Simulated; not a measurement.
# C2H6FNO2W: a spread of methods and bases

How do the results and run time of C2H6FNO2W respond when the settings are drawn wide?

Program: an electronic-structure code, Gaussian basis. Level of theory: the settings change from run to run. These are calculated values, not measurements.

## Step 1: The relaxed structure

An earlier PBE0-D4 in a triple-zeta def2 set relaxation fixed the geometry. W takes a core potential in def2 sets; no spin-orbit term is included.

13 atoms, charge 0, spin multiplicity 1.

Atoms are counted from 1 here; the program's logs count them from 0.

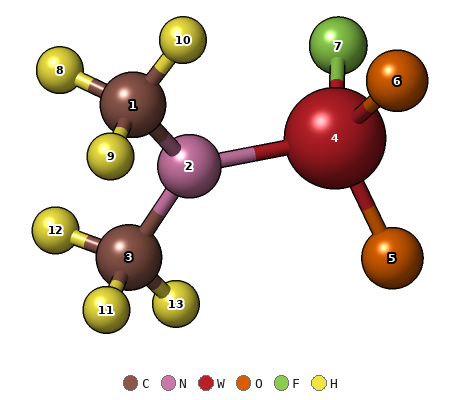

The structure; carbon brown, nitrogen pink, tungsten red, oxygen orange, fluorine green, hydrogen yellow; atoms are numbered from 1 in the order of the file.

As a file:

```xyz
13
charge 0, multiplicity 1
C    -0.4829   -0.2110    1.4322
N     0.0195   -0.1143    0.0737
C     1.1708   -0.9624   -0.1763
W    -0.6583    1.1421   -1.2106
O     0.6470    1.6053   -2.2101
O    -1.2750    2.4775   -0.3425
F    -2.0112    0.3450   -2.2309
H    -0.8379   -1.2276    1.6336
H     0.3123    0.0249    2.1487
H    -1.3075    0.4830    1.5927
H     1.9744   -0.7301    0.5319
H     0.8985   -2.0166   -0.0552
H     1.5503   -0.8158   -1.1872
```

## Step 2: LC-wPBE/ANO-RCC-VTZP

This run has atoms shaken by 0.08 Å.

The input, in.yaml:

```yaml
crystal:
  periodic: [false, false, false]
  atoms:
    - {symbol: C, position_ang: [-0.381278, -0.273802, 1.379853]}
    - {symbol: N, position_ang: [-0.092947, 0.002330, 0.076314]}
    - {symbol: C, position_ang: [1.084098, -0.941524, -0.132241]}
    - {symbol: W, position_ang: [-0.737078, 1.090626, -1.076309]}
    - {symbol: O, position_ang: [0.594153, 1.538504, -2.263937]}
    - {symbol: O, position_ang: [-1.213032, 2.501466, -0.459212]}
    - {symbol: F, position_ang: [-1.985685, 0.295250, -2.278757]}
    - {symbol: H, position_ang: [-0.925611, -1.142941, 1.669444]}
    - {symbol: H, position_ang: [0.208655, -0.022724, 2.229510]}
    - {symbol: H, position_ang: [-1.307664, 0.430600, 1.672349]}
    - {symbol: H, position_ang: [1.975647, -0.791765, 0.448208]}
    - {symbol: H, position_ang: [1.011331, -1.929370, -0.061375]}
    - {symbol: H, position_ang: [1.594037, -0.882396, -1.073068]}
basis:
  gaussian: {orbitals: ANO-RCC-VTZP}
hamiltonian: {xc: {name: LC-wPBE}}
output: {forces: true}
```

Command:

```
$ dft run in.yaml --threads 2 --pin off --events-out ev --progress --plain --max-ram 32768MiB --backend cuda --devices 0, --max-vram 18GiB
```

What it wrote, cut to the lines that bear on the results:

```text
Functional definition: LC-wPBE
  name "LC-wPBE"
  cite "Vydrov & Scuseria, J. Chem. Phys. 125, 234109 (2006) doi:10.1063/1.2409292"
  cite "Heyd & Scuseria, J. Chem. Phys. 120, 7274 (2004) doi:10.1063/1.1668634"
  cite "Ernzerhof & Perdew, J. Chem. Phys. 109, 3313 (1998) doi:10.1063/1.476928"
  cite "Perdew, Burke & Ernzerhof, Phys. Rev. Lett. 77, 3865 (1996) doi:10.1103/PhysRevLett.77.3865"
  parent pbe
[...]
2636 factors; their error is unknown
714 factors; integrals over basis functions are off by at most 2.1e-5 eV
[...]
mean field -449814.88033673 eV, -16530.3919568982 hartree, gradient 3.1e-5 eV, S^2 0.000000; 0 other end points of the search recorded, 0 dependent functions left out
[...]
reference -449814.88033674 eV, -16530.3919568987 hartree; 62, 62 occupied and 306, 306 virtual orbitals, 2636 factors
Total energy: -449814.88033674 eV, -16530.3919568987 hartree
Relativity: scalar
Atom 0 at    -0.381278    -0.273802     1.379853 Å, force    -6.426972     3.410895     4.766260 eV/Å
Atom 1 at    -0.092947     0.002330     0.076314 Å, force     7.026612    -8.495426     4.837754 eV/Å
Atom 2 at     1.084098    -0.941524    -0.132241 Å, force     1.767205     3.858822    -2.246753 eV/Å
Atom 3 at    -0.737078     1.090626    -1.076309 Å, force     2.688961     3.193281   -15.278187 eV/Å
Atom 4 at     0.594153     1.538504    -2.263937 Å, force    -3.841419    -1.772938     4.139098 eV/Å
Atom 5 at    -1.213032     2.501466    -0.459212 Å, force    -2.225133     4.216189     3.051246 eV/Å
Atom 6 at    -1.985685     0.295250    -2.278757 Å, force     0.178267     0.236542     1.222911 eV/Å
Atom 7 at    -0.925611    -1.142941     1.669444 Å, force     0.257903    -1.662824    -0.766953 eV/Å
Atom 8 at     0.208655    -0.022724     2.229510 Å, force     1.805850     0.199023    -0.102653 eV/Å
Atom 9 at    -1.307664     0.430600     1.672349 Å, force     1.663581    -0.937569    -0.503616 eV/Å
Atom 10 at     1.975647    -0.791765     0.448208 Å, force    -0.167102     1.223321     1.367036 eV/Å
Atom 11 at     1.011331    -1.929370    -0.061375 Å, force    -2.198391    -4.235785     0.758319 eV/Å
Atom 12 at     1.594037    -0.882396    -1.073068 Å, force    -0.529362     0.766466    -1.244462 eV/Å
Dipole moment:     0.143748    -0.955411     1.108341 e Å
```

Run time: 26 s. Hardware: 1 × H100 (card shared with other runs) with 2 threads of AMD EPYC 7R13, shared host; peak host memory 1.9 GiB.

Largest force 15.838 eV/Å, dipole 7.06 D.

## Step 3: CAM-B3LYP/def2-SVPD

This run has D3(BJ) dispersion, the search for lower states set to full.

The input, in.yaml:

```yaml
crystal:
  periodic: [false, false, false]
  atoms:
    - {symbol: C, position_ang: [-0.482850, -0.211031, 1.432189]}
    - {symbol: N, position_ang: [0.019501, -0.114285, 0.073685]}
    - {symbol: C, position_ang: [1.170813, -0.962391, -0.176284]}
    - {symbol: W, position_ang: [-0.658294, 1.142071, -1.210614]}
    - {symbol: O, position_ang: [0.647009, 1.605341, -2.210063]}
    - {symbol: O, position_ang: [-1.275019, 2.477454, -0.342464]}
    - {symbol: F, position_ang: [-2.011175, 0.345039, -2.230904]}
    - {symbol: H, position_ang: [-0.837932, -1.227641, 1.633562]}
    - {symbol: H, position_ang: [0.312288, 0.024906, 2.148709]}
    - {symbol: H, position_ang: [-1.307540, 0.482973, 1.592664]}
    - {symbol: H, position_ang: [1.974430, -0.730084, 0.531904]}
    - {symbol: H, position_ang: [0.898501, -2.016567, -0.055160]}
    - {symbol: H, position_ang: [1.550258, -0.815774, -1.187243]}
basis:
  gaussian: {orbitals: def2-SVPD}
hamiltonian: {xc: {name: CAM-B3LYP}, dispersion: d3bj}
scf: {lower_state_search: full}
```

Command:

```
$ dft run in.yaml --threads 2 --pin off --events-out ev --progress --plain --max-ram 32768MiB --backend cpu
```

What it wrote, cut to the lines that bear on the results:

```text
Functional definition: CAM-B3LYP
  name "CAM-B3LYP"
  cite "Yanai, Tew & Handy, Chem. Phys. Lett. 393, 51 (2004) doi:10.1016/j.cplett.2004.06.011"
  cite "Iikura, Tsuneda, Yanai & Hirao, J. Chem. Phys. 115, 3540 (2001) doi:10.1063/1.1383587"
  cite "Becke, Phys. Rev. A 38, 3098 (1988) doi:10.1103/PhysRevA.38.3098"
  cite "Lee, Yang & Parr, Phys. Rev. B 37, 785 (1988) doi:10.1103/PhysRevB.37.785"
  cite "Vosko, Wilk & Nusair, Can. J. Phys. 58, 1200 (1980) doi:10.1139/p80-159"
[...]
  # Exact exchange under (alpha + beta erf(omega r))/r, Becke's under what is left of 1/r.
[...]
1808 factors; their error is unknown
656 factors; integrals over basis functions are off by at most 2.4e-5 eV
[...]
mean field -12290.78841035 eV, -451.6781430847 hartree, gradient 3.9e-5 eV, S^2 0.000000; 4 other end points of the search recorded, 0 dependent functions left out
reference -12290.78856423 eV, -451.6781487398 hartree; 32, 32 occupied and 180, 180 virtual orbitals, 1808 factors
Total energy: -12291.07280595 eV, -451.6885944303 hartree
```

Wall time 21 s (2 threads of AMD EPYC 7R13, shared host); peak memory 1 GiB.

## Step 4: PBE-QIDH/ANO-RCC-VTZP

Set apart from the defaults: charge -1, multiplicity 2, atoms shaken by 0.08 Å, a grid of angular degree 47, high accuracy, the search for lower states set to full.

The input, in.yaml:

```yaml
crystal:
  periodic: [false, false, false]
  atoms:
    - {symbol: C, position_ang: [-0.468809, -0.292029, 1.475914]}
    - {symbol: N, position_ang: [-0.040951, -0.050662, 0.016087]}
    - {symbol: C, position_ang: [1.117028, -0.931201, -0.226345]}
    - {symbol: W, position_ang: [-0.981139, 1.137586, -1.181568]}
    - {symbol: O, position_ang: [0.647483, 1.647794, -2.255115]}
    - {symbol: O, position_ang: [-1.244404, 2.447724, -0.384484]}
    - {symbol: F, position_ang: [-2.038459, 0.339752, -2.342463]}
    - {symbol: H, position_ang: [-0.939648, -1.176424, 1.616786]}
    - {symbol: H, position_ang: [0.238568, 0.041162, 2.143484]}
    - {symbol: H, position_ang: [-1.104826, 0.629234, 1.583964]}
    - {symbol: H, position_ang: [2.017423, -0.661670, 0.475315]}
    - {symbol: H, position_ang: [0.852692, -2.032855, -0.175149]}
    - {symbol: H, position_ang: [1.508619, -0.731915, -1.118683]}
basis:
  gaussian: {orbitals: ANO-RCC-VTZP, final_grid: {core_spheres: 20, valence_spheres: 16, degree: 47}}
total_charge: -1
magnetization: {spin_polarized: true, initial_magnetization: 1}
hamiltonian: {xc: {name: PBE-QIDH}}
accuracy: high
scf: {lower_state_search: full}
output: {forces: true}
```

Command:

```
$ dft run in.yaml --threads 2 --pin off --events-out ev --progress --plain --max-ram 32768MiB --backend cuda --devices 0, --max-vram 18GiB
```

What it wrote, cut to the lines that bear on the results:

```text
Functional definition: PBE-QIDH
  name "PBE-QIDH"
  cite "Brémond, Sancho-García, Pérez-Jiménez & Adamo, J. Chem. Phys. 141, 031101 (2014) doi:10.1063/1.4890314"
  cite "Perdew, Burke & Ernzerhof, Phys. Rev. Lett. 77, 3865 (1996) doi:10.1103/PhysRevLett.77.3865"
[...]
7131 factors; integrals over basis functions are off by at most 5.7e-9 eV
[...]
mean field -449741.42101980 eV, -16527.6923767935 hartree, gradient 4.9e-8 eV, S^2 0.765463; 9 other end points of the search recorded, 0 dependent functions left out
29 core orbitals not correlated: weight in the atoms' cores, before any rotation towards them, 1.000 or more for the frozen orbitals, at most 0.000 for the correlated occupied ones
reference -449741.42102224 eV, -16527.6923768832 hartree; 34, 33 occupied and 305, 306 virtual orbitals, 7131 factors
second order -83.20493879 eV of doubles, -0.00000000 eV of singles
[...]
Atom 3 at    -0.981139     1.137586    -1.181568 Å, force    10.817321    -6.411192    -6.326003 eV/Å
Atom 4 at     0.647483     1.647794    -2.255115 Å, force    -3.700833    -1.586320     2.460704 eV/Å
Atom 5 at    -1.244404     2.447724    -0.384484 Å, force    -3.195533    11.035292     6.635524 eV/Å
Atom 6 at    -2.038459     0.339752    -2.342463 Å, force    -4.092427    -2.326300    -3.355611 eV/Å
Atom 7 at    -0.939648    -1.176424     1.616786 Å, force    -1.297647    -2.699762     0.760463 eV/Å
Atom 8 at     0.238568     0.041162     2.143484 Å, force     2.477696    -0.446186     1.504828 eV/Å
Atom 9 at    -1.104826     0.629234     1.583964 Å, force    -0.602339    -1.447077     0.247650 eV/Å
Atom 10 at     2.017423    -0.661670     0.475315 Å, force    -1.659095    -0.826820    -0.664944 eV/Å
Atom 11 at     0.852692    -2.032855    -0.175149 Å, force     0.336521     1.188562     0.272074 eV/Å
Atom 12 at     1.508619    -0.731915    -1.118683 Å, force     1.266473     0.730501    -3.978531 eV/Å
Dipole moment:    -0.800720    -0.639997     0.707201 e Å
```

Wall time 4.5 min (1 × H100 (card shared with other runs) with 2 threads of AMD EPYC 7R13, shared host); peak host memory 9.7 GiB.

Largest force 14.076 eV/Å, ⟨S²⟩ 0.765.

## Step 5: r2SCAN50/def2-TZVPD

Set apart from the defaults: D3(BJ) with three-body dispersion.

The input, in.yaml:

```yaml
crystal:
  periodic: [false, false, false]
  atoms:
    - {symbol: C, position_ang: [-0.482850, -0.211031, 1.432189]}
    - {symbol: N, position_ang: [0.019501, -0.114285, 0.073685]}
    - {symbol: C, position_ang: [1.170813, -0.962391, -0.176284]}
    - {symbol: W, position_ang: [-0.658294, 1.142071, -1.210614]}
    - {symbol: O, position_ang: [0.647009, 1.605341, -2.210063]}
    - {symbol: O, position_ang: [-1.275019, 2.477454, -0.342464]}
    - {symbol: F, position_ang: [-2.011175, 0.345039, -2.230904]}
    - {symbol: H, position_ang: [-0.837932, -1.227641, 1.633562]}
    - {symbol: H, position_ang: [0.312288, 0.024906, 2.148709]}
    - {symbol: H, position_ang: [-1.307540, 0.482973, 1.592664]}
    - {symbol: H, position_ang: [1.974430, -0.730084, 0.531904]}
    - {symbol: H, position_ang: [0.898501, -2.016567, -0.055160]}
    - {symbol: H, position_ang: [1.550258, -0.815774, -1.187243]}
basis:
  gaussian: {orbitals: def2-TZVPD}
hamiltonian: {xc: {name: r2SCAN50}, dispersion: d3bjatm}
```

The command is unchanged.

What it wrote, cut to the lines that bear on the results:

```text
Functional definition: r2SCAN50
  name "r2SCAN50"
  cite "Bursch, Neugebauer, Ehlert & Grimme, J. Chem. Phys. 156, 134105 (2022) doi:10.1063/5.0086040"
  cite "Furness, Kaplan, Ning, Perdew & Sun, J. Phys. Chem. Lett. 11, 8208 (2020) doi:10.1021/acs.jpclett.0c02405"
  cite "Furness, Kaplan, Ning, Perdew & Sun, J. Phys. Chem. Lett. 11, 9248 (2020) doi:10.1021/acs.jpclett.0c03077"
  parent r2scan
[...]
2065 factors; their error is unknown
[...]
mean field -12297.28097898 eV, -451.9167405810 hartree, gradient 7.9e-5 eV, S^2 0.000000; 0 other end points of the search recorded, 0 dependent functions left out
reference -12297.28099361 eV, -451.9167411187 hartree; 32, 32 occupied and 296, 296 virtual orbitals, 2065 factors
Total energy: -12297.40477381 eV, -451.9212899571 hartree
```

It took 12 s on 1 × H100 (card shared with other runs) with 2 threads of AMD EPYC 7R13, shared host; peak host memory 0.89 GiB.

(Continued in part 2 of 2.)
